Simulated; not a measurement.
# Travelling and decaying states in NaYF₄

NaYF₄ in the tetragonal space group P4/mmm; a = 3.781 Å and c = 5.427 Å. The states were computed for this cell by PBE. Shown are waves along the normal of the (001) plane, without any component across it: on the right those that travel, on the left how fast the others decay. Energies count from the highest filled level.

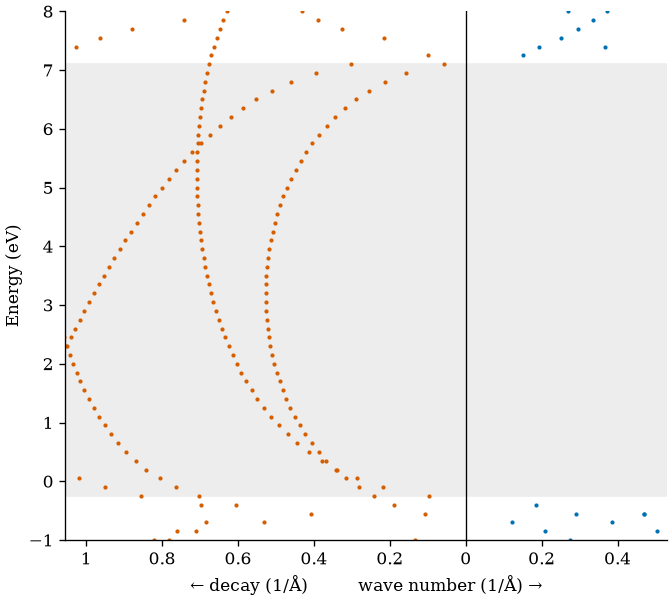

In the shaded range no wave travels along this direction; there every state dies off. The slowest one falls off by a factor e over 1.9 Å where it decays the fastest, 3.5 eV above the lower edge of that range. The chance to tunnel goes with the square of the amplitude: a layer 1.5 nm thick passes of the order of exp(−2 × 0.53 × 15) = 1 × 10⁻⁷ of the waves at that energy. PBE makes the gap too small as a rule, and with it the decay. Whether NaYF₄ takes this structure at room conditions isn't tested here.

Measured cost: 43 s on 2 threads of Intel Xeon Platinum 8488C (Sapphire Rapids), shared host (SCF and transmission, PBE, NaYF4, 6 atoms, k-mesh 6×6×4, cutoff 420 eV).
